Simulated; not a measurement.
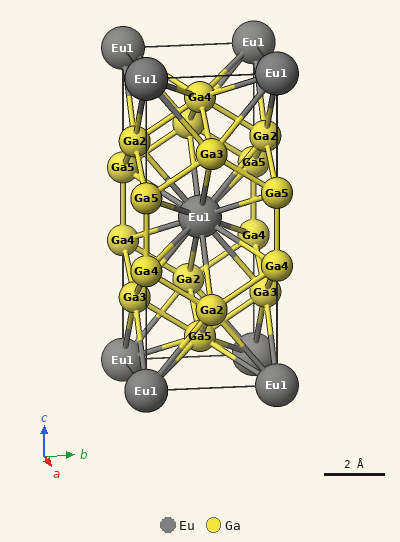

**Figure 1.** The structure as given in the input (ball-and-stick view of the cell 2 times as large as that of the calculation, set on its symmetry axes, seen slightly off an axis; atoms are numbered from 1 in the order of the input).

**Geometry relaxation, with input and output: EuGa4 (part 1 of 2)**

- system: EuGa4 (5 atoms in the cell)
- method: DFT PBE+U, scalar-relativistic, plane waves, PAW, Ueff = 6 eV on Eu f, spin-polarised

The structure derives from an entry of the Crystallography Open Database. Figures and captions count atoms from 1; the log counts them from 0 in places.

### Output
```
Eu: projections on atomic orbitals take those of the free atom [Kr 4d10] 4f7 5s2 5p6 5d0 6s2, of charge +0.00 (hamiltonian.pseudopotentials.projection_atoms); the dataset's partial waves leave at most 1.0e-3 of an orbital's norm unspanned inside its sphere
Ga: projections on atomic orbitals take those of the free atom [Ar] 3d10 4s2 4p1, of charge +0.00 (hamiltonian.pseudopotentials.projection_atoms); the dataset's partial waves leave at most 1.1e-6 of an orbital's norm unspanned inside its sphere
hamiltonian.hubbard.sites[].starting_ns: atoms 0 take their starting occupation matrices from start.occupation_matrices, whose run converged (SHA-256 )
Engine: dft, x86_64-unknown-linux-gnu
Pseudopotentials: kind: paw
Pseudopotential: Eu, paw, valence charge 17, recommended cutoff 420 eV (normal), Eu.paw
Pseudopotential: Ga, paw, valence charge 13, recommended cutoff 420 eV (normal), Ga.paw
Functional definition: PBE
  parameter kappa = 0.804
  parameter beta = 0.06672455060314922
  exchange = pbe_x(kappa = kappa, mu = beta*pi^2/3)
  correlation = pbe_c(beta = beta)
Crystal: 5 atoms, lattice volume = 106.489 Å³
Basis set: ecut = 420 eV, 2113 PW (Γ), exchange–correlation on 90×90×90 points (8 copies of the dense FFT grid, shifted against one another)
Bands: 46, of which v1, the nominal top of the filled ones, is band 35 counted from 1 (34 counted from 0)
Symmetry: 16 space group operations
Space group: I4/mmm (ITA 139), of the structure as read, at distance tolerance 4.7e-5 Å
Magnetic group: BNS 139.531 (UNI 1191), of the structure as read, at distance tolerance 4.7e-5 Å
k-points: 163 of 1728
Non-local potential: Eu, projectors of the file, l = 0: 3, l = 1: 2, l = 2: 2, l = 3: 3
Non-local potential: Ga, projectors of the file, l = 0: 2, l = 1: 2, l = 2: 3, l = 3: 1
PAW form: soft (Blöchl's): semilocal exchange-correlation on the pseudo side does not see the compensation charge
PAW one-centre angular grid: Eu, 590 points (default); XC on 64 Gauss nodes
PAW one-centre angular grid: Ga, 590 points (default); XC on 64 Gauss nodes
Initial density: superposition of atomic densities (chi_scale 0.1, normalization cell)
Starting moments: Σ|m| = 7.65 μB on 1 of 5 sites
Initial wavefunctions: pseudopotential atomic-orbital guess
Functional: x = pbe(κ = 0.804, μ = 0.2195149727645171), c = pbe(β = 0.06672455060314922)
SCF iter   1: F=—  HF=-23898.686087 eV  |F-HF|=—  |Δ(HF+E_count)|=         —  Δρ=1.87e-1 (↑1.87e-1 ↓1.41e-1)  dr2=2.91e0  dr2_m=2.60e1  M=7.276 μB ∫|m|=7.571 μB  β_m=1.00  ethr=3.10e-3  ⟨swp⟩=6.4  Hψ=58853  notcnv=0
preconditioner: auto → Kerker (q_TF=auto, 2.538 Å⁻¹)  [metal: Δε(μ)=0.013 eV  Ē_g=14.878 eV  σ=0.050 eV  W_gap=0.14  n_scr=32 (ndim 8)  ℏωp=29.5 eV  f_vac=0.000  D(μ)=1.75/eV (n_scr^D=10)]
spin=Collinear: Kerker preconditioning applied to the charge; magnetization (m = ρ↑ − ρ↓) channel mixes plain (no charge-response kernel on spin).
SCF iter   2: F=—  HF=-23893.062315 eV  |F-HF|=—  |Δ(HF+E_count)|=    5.62e0  Δρ=3.65e-2 (↑3.65e-2 ↓1.64e-2)  dr2=8.68e-1  dr2_m=5.43e-1  M=7.069 μB ∫|m|=7.336 μB  β_m=1.00  ethr=3.10e-3  ⟨swp⟩=3.0  Hψ=38280  notcnv=0  defer=1394
SCF iter   3: F=—  HF=-23895.309439 eV  |F-HF|=—  |Δ(HF+E_count)|=    2.25e0  Δρ=8.10e-3 (↑8.10e-3 ↓5.86e-3)  dr2=1.39e-1  dr2_m=6.08e-3  M=7.036 μB ∫|m|=7.239 μB  β_m=1.00  ethr=1.26e-3  ⟨swp⟩=3.7  Hψ=31776  notcnv=0  defer=1435
SCF iter   4: F=—  HF=-23897.610614 eV  |F-HF|=—  |Δ(HF+E_count)|=    2.30e0  Δρ=4.97e-3 (↑4.97e-3 ↓2.01e-3)  dr2=1.53e-2  dr2_m=8.23e-3  M=7.031 μB ∫|m|=7.209 μB  β_m=0.30  ethr=2.01e-4  ⟨swp⟩=3.7  Hψ=31732  notcnv=0  defer=1408
SCF iter   5: F=—  HF=-23899.235988 eV  |F-HF|=—  |Δ(HF+E_count)|=    1.63e0  Δρ=3.52e-3 (↑2.09e-3 ↓3.52e-3)  dr2=5.90e-3  dr2_m=6.46e-3  M=7.034 μB ∫|m|=7.208 μB  β_m=0.30  ethr=2.21e-5  ⟨swp⟩=2.6  Hψ=31229  notcnv=0  defer=1393
Mixer restart at iter 5: flushing history
spin-set hold released at iteration 5 (site moments contracting): the magnetisation degrees of freedom join the quasi-Newton model from the next iteration; the mixer history was flushed
SCF iter   6: F=—  HF=-23899.834819 eV  |F-HF|=—  |Δ(HF+E_count)|=   5.99e-1  Δρ=3.69e-3 (↑2.75e-3 ↓3.69e-3)  dr2=3.56e-3  dr2_m=9.30e-3  M=7.033 μB ∫|m|=7.203 μB  β_m=0.62  ethr=8.55e-6  ⟨swp⟩=2.5  Hψ=33545  notcnv=0  defer=1386
SCF iter   7: F=—  HF=-23900.505262 eV  |F-HF|=—  |Δ(HF+E_count)|=   6.70e-1  Δρ=1.60e-3 (↑1.60e-3 ↓1.30e-3)  dr2=4.38e-4  dr2_m=2.01e-3  M=7.032 μB ∫|m|=7.199 μB  β_m=0.62  ethr=5.16e-6  ⟨swp⟩=3.3  Hψ=37248  notcnv=0  defer=1369
Mixer restart at iter 7: flushing history
SCF iter   8: F=—  HF=-23900.508004 eV  |F-HF|=—  |Δ(HF+E_count)|=         —  Δρ=7.15e-4 (↑7.15e-4 ↓3.46e-4)  dr2=3.90e-4  dr2_m=2.38e-4  M=7.033 μB ∫|m|=7.201 μB  β_m=0.62  ethr=6.35e-7  ⟨swp⟩=2.2  Hψ=25656  notcnv=0  defer=1349
SCF iter   9: F=—  HF=-23900.507981 eV  |F-HF|=—  |Δ(HF+E_count)|=   2.32e-5  Δρ=1.67e-4 (↑1.50e-4 ↓1.67e-4)  dr2=5.85e-5  dr2_m=1.51e-5  M=7.034 μB ∫|m|=7.203 μB  β_m=0.64  ethr=5.66e-7  ⟨swp⟩=2.0  Hψ=24585  notcnv=0  defer=1349
SCF iter  10: F=—  HF=-23900.508012 eV  |F-HF|=—  |Δ(HF+E_count)|=   3.08e-5  Δρ=1.58e-4 (↑1.58e-4 ↓8.17e-5)  dr2=5.40e-5  dr2_m=8.88e-6  M=7.034 μB ∫|m|=7.203 μB  β_m=0.65  ethr=8.48e-8  ⟨swp⟩=2.0  Hψ=24478  notcnv=0  defer=1345
SCF iter  11: F=—  HF=-23900.508006 eV  |F-HF|=—  |Δ(HF+E_count)|=   6.26e-6  Δρ=3.71e-5 (↑3.71e-5 ↓3.06e-5)  dr2=7.45e-6  dr2_m=3.22e-7  M=7.034 μB ∫|m|=7.204 μB  β_m=0.82  ethr=7.82e-8  ⟨swp⟩=2.6  Hψ=24637  notcnv=0  defer=1342
SCF iter  12: F=—  HF=-23900.508007 eV  |F-HF|=—  |Δ(HF+E_count)|=   1.23e-6  Δρ=3.20e-5 (↑3.20e-5 ↓1.50e-5)  dr2=1.37e-6  dr2_m=2.33e-7  M=7.034 μB ∫|m|=7.204 μB  β_m=0.64  ethr=1.08e-8  ⟨swp⟩=2.0  Hψ=24796  notcnv=0  defer=1342
iter 13 did not close the SCF: its close was put off until two iterations running show no level that it waits for move by more than its bar (scf_convergence_deferred on its scf_iter line)
SCF iter  13: F=-23900.508006 eV  HF=-23900.508006 eV  |F-HF|=2.60e-8  |Δ(HF+E_count)|=   1.12e-6  Δρ=4.92e-6 (↑4.40e-6 ↓4.92e-6)  dr2=3.77e-8  dr2_m=8.89e-9  M=7.034 μB ∫|m|=7.204 μB  β_m=0.82  ethr=1.45e-10  ⟨swp⟩=13.6  Hψ=96943  notcnv=0
iter 14 did not close the SCF: its close was put off until two iterations running show no level that it waits for move by more than its bar (scf_convergence_deferred on its scf_iter line)
SCF iter  14: F=-23900.508006 eV  HF=-23900.508006 eV  |F-HF|=3.04e-9  |Δ(HF+E_count)|=   4.30e-8  Δρ=1.26e-6 (↑1.17e-6 ↓1.26e-6)  dr2=4.06e-9  dr2_m=2.01e-10  M=7.034 μB ∫|m|=7.204 μB  β_m=0.91  ethr=5.46e-11  ⟨swp⟩=2.6  Hψ=54301  notcnv=0
SCF iter  15: F=-23900.508006 eV  HF=-23900.508006 eV  |F-HF|=3.27e-10  |Δ(HF+E_count)|=   3.91e-9  Δρ=4.36e-7 (↑4.06e-7 ↓4.36e-7)  dr2=3.63e-10  dr2_m=1.07e-10  M=7.034 μB ∫|m|=7.204 μB  ethr=5.88e-12  ⟨swp⟩=1.5  Hψ=42719  notcnv=0
SCF 1 converged in 15 iterations: F = -23900.508006 eV  dr2 = 3.63e-10
  greatest PAW one-centre occupation: 1.000 electrons in one spin orbital (limit 2), on the Eu atom at site 0 (counted from 0), in its partial waves of l = 0
relax step   1: F+E_penalty+E_count = -23900.50800585 eV  Δ(F+E_penalty+E_count) = +0.000e0 eV  max|allowed force component| = 9.691e-4 eV/Å  Δτ_max = 0.0000 Å  P = +0.000 GPa  Ω = 106.489 Å³  fix = [volume]  reactions: volume +0.000 GPa  (15 SCF iters, dr2 threshold 1.00e-7 eV, accepted)
Initial density: handed on by an earlier stage of this run
Starting moments: Σ|m| = 7.65 μB on 1 of 5 sites; this step starts from the density that it was given
Initial wavefunctions: pseudopotential atomic-orbital guess (no wavefunctions were taken with the density)
iter 1 solved again at ethr=8.99e-9 eV; its pass at ethr=3.10e-3 eV (dr2=6.20e-6 eV) is discarded
SCF iter   1: F=—  HF=-23900.508006 eV  |F-HF|=—  |Δ(HF+E_count)|=         —  Δρ=4.87e-7 (↑4.69e-7 ↓4.87e-7)  dr2=3.72e-10  dr2_m=1.49e-10  M=7.034 μB ∫|m|=7.204 μB  β_m=0.30  ethr=8.99e-9  ⟨swp⟩=4.5  Hψ=113383  notcnv=0
preconditioner: auto → Kerker (q_TF=auto, 2.538 Å⁻¹)  [metal: Δε(μ)=0.004 eV  Ē_g=16.029 eV  σ=0.050 eV  W_gap=0.04  n_scr=32 (ndim 8)  ℏωp=29.5 eV  f_vac=0.000  D(μ)=1.12/eV (n_scr^D=2)]
spin=Collinear: Kerker preconditioning applied to the charge; magnetization (m = ρ↑ − ρ↓) channel mixes plain (no charge-response kernel on spin).
SCF iter   2: F=—  HF=-23900.508006 eV  |F-HF|=—  |Δ(HF+E_count)|=  1.78e-10  Δρ=3.17e-7 (↑2.40e-7 ↓3.17e-7)  dr2=3.05e-10  dr2_m=3.38e-11  M=7.034 μB ∫|m|=7.204 μB  β_m=0.40  ethr=1.00e-12  ⟨swp⟩=3.4  Hψ=37106  notcnv=0
SCF iter   3: F=—  HF=-23900.508006 eV  |F-HF|=—  |Δ(HF+E_count)|=  7.28e-12  Δρ=1.79e-7 (↑1.75e-7 ↓1.79e-7)  dr2=1.28e-10  dr2_m=1.41e-11  M=7.034 μB ∫|m|=7.204 μB  β_m=0.65  ethr=1.00e-12  ⟨swp⟩=1.0  Hψ=14996  notcnv=0
SCF iter   4: F=—  HF=-23900.508006 eV  |F-HF|=—  |Δ(HF+E_count)|=  7.28e-12  Δρ=5.51e-8 (↑4.90e-8 ↓5.51e-8)  dr2=1.53e-11  dr2_m=1.09e-13  M=7.034 μB ∫|m|=7.204 μB  β_m=0.65  ethr=1.00e-12  ⟨swp⟩=1.5  Hψ=16022  notcnv=0
SCF iter   5: F=—  HF=-23900.508006 eV  |F-HF|=—  |Δ(HF+E_count)|=    0.00e0  Δρ=3.55e-8 (↑2.24e-8 ↓3.55e-8)  dr2=3.52e-12  dr2_m=9.63e-14  M=7.034 μB ∫|m|=7.204 μB  β_m=0.73  ethr=1.00e-12  ⟨swp⟩=1.0  Hψ=14996  notcnv=0
SCF iter   6: F=—  HF=-23900.508006 eV  |F-HF|=—  |Δ(HF+E_count)|=  3.64e-12  Δρ=2.02e-8 (↑2.02e-8 ↓1.09e-8)  dr2=4.02e-13  dr2_m=2.01e-13  M=7.034 μB ∫|m|=7.204 μB  β_m=0.75  ethr=1.00e-12  ⟨swp⟩=1.0  Hψ=14996  notcnv=0
SCF iter   7: F=-23900.508006 eV  HF=-23900.508006 eV  |F-HF|=3.64e-12  |Δ(HF+E_count)|=  3.64e-12  Δρ=8.33e-9 (↑8.33e-9 ↓4.80e-9)  dr2=2.11e-13  dr2_m=2.47e-14  M=7.034 μB ∫|m|=7.204 μB  ethr=1.00e-12  ⟨swp⟩=2.8  Hψ=43862  notcnv=0
SCF 2 converged in 7 iterations: F = -23900.508006 eV  dr2 = 2.11e-13
relax step   2: F+E_penalty+E_count = -23900.50800585 eV  Δ(F+E_penalty+E_count) = -2.437e-10 eV  max|allowed force component| = 9.668e-4 eV/Å  Δτ_max = 0.0000 Å  P = +0.000 GPa  Ω = 106.489 Å³  fix = [volume]  reactions: volume +0.000 GPa  stress off target by 8.01e-3 GPa on what of the cell is left free  SCF on the basis re-selected at this cell (its energy is not comparable with the rows above)  (7 SCF iters)
```

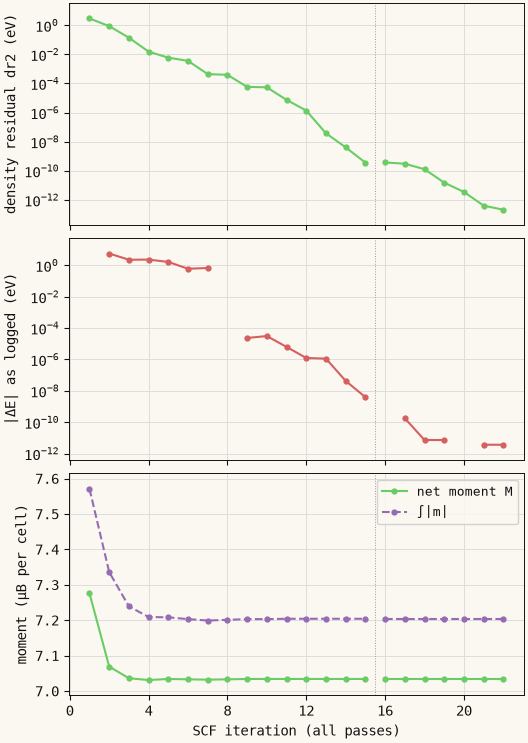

**Figure 2.** Convergence of the self-consistent field: density residual dr2, size of the energy change and magnetic moment against the SCF iteration. The dotted lines part the SCF passes of the relaxation: geometry steps, rejected trials and re-solves on a re-selected basis. The passes take 15 and 7 iterations. The net moment goes from 7.3 to 7.0 μB per cell.

```
basis re-selected at this cell: Δ(F+E_penalty+E_count) = -2.437e-10 eV, ΔP = -0.000 GPa vs the last step (what re-selecting the basis moved, of the pressure what is left beyond the Pulay correction that the steps carried, after the strain that the cell walked since its last selection, with what the two solves' SCF thresholds leave and, on support functions, any second-order correction that the steps lacked; it is no measure of the basis error at this ecutwfc). This SCF's stress stands 8.01e-3 GPa from its target on what of the cell is left free (relax.cell.stress_tol is 1.00e-1 GPa) and its largest allowed force component is 9.67e-4 eV/Å (relax.f_tol is 1.00e-2 eV/Å): within both
SCF converged after 7 iterations
Stability not checked: this state was not tested for a lower state beside it, because at the end of the SCF the Hubbard occupations were still held fixed (held_rows; see scf.lower_state_search)
Magnetization: 7.0340 μB (38.0170 up, 30.9830 down)
Absolute magnetization: 7.2002 μB (∫|ρ↑−ρ↓|, with the PAW one-centre terms)
Spin contamination: 0.0201 ħ² per cell (⟨S²⟩ above its minimum at these occupations)
Per-site moments (μB) at R_I (Å): [(6.951542299990065, 1.3975191656000179), (-0.011488939014003025, 1.0914623550630218), (-0.011488939014003595, 1.0914623550630218), (-0.012959569689991528, 1.037161926341872), (-0.012959569689991558, 1.037161926341872)]
Free energy (F): -23900.508006 eV
Harris-Foulkes:  -23900.508006 eV  (|F-HF|=3.64e-12)
Internal energy: -23900.506602 eV  (E = F + TS)
E sigma→0 (E₀):  -23900.507304 eV
Entropy (-TS):   -0.001404 eV (-0.281 meV/atom)
Fermi energy:    10.640358 eV
```

Cost: the PBE+U fixed-volume relaxation behind this (5 atoms in its input) needed 3.3 min (wall time) on 4 threads of AMD EPYC (Zen 3), with a peak memory of 1.9 GiB. Launch command: `dft run input.yaml --threads 4 --pin off --max-ram 10240MiB --backend cpu --events-out ev --progress --plain --runs-dir out`. The host was shared with other jobs. The program was a development build.
